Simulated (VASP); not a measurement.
# The crystal structure of ZrSiS

ZrSiS in the tetragonal space group P4/nmm, a = 3.517 Å and c = 8.051 Å. This is the relaxed structure, by PBEsol in VASP.

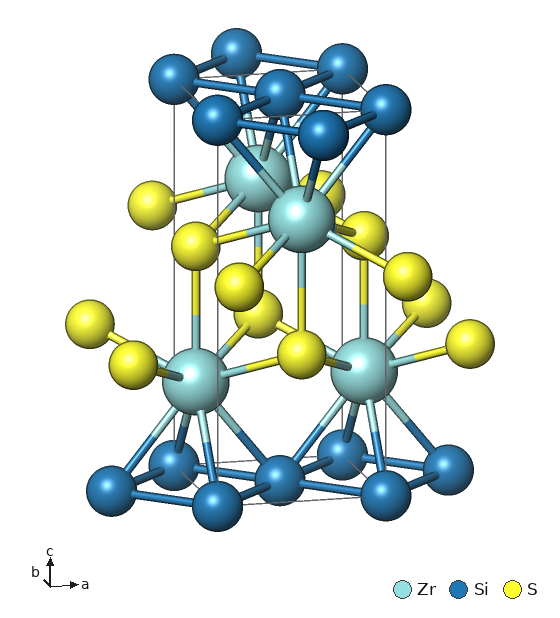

The frame is the conventional cell. Atoms beyond the cell are drawn where they complete the neighbours of those inside.

Each Zr has five S and four Si neighbours, four at 2.64 Å and five at 2.80–2.82 Å. Each Si is bound to four Si and four Zr. Each S is bound to five Zr. The bonds link all atoms into one three-dimensional net.

With 2 formula units in a cell of 99.6 Å³ the density is 5.05 g/cm³.

The run (VASP, cell relaxation, PBEsol, ZrSiS, 6 atoms, k-mesh 8×8×4, cutoff 450 eV) took 90 s on 8 MPI ranks of Intel Xeon 6975P-C (Granite Rapids), shared host.
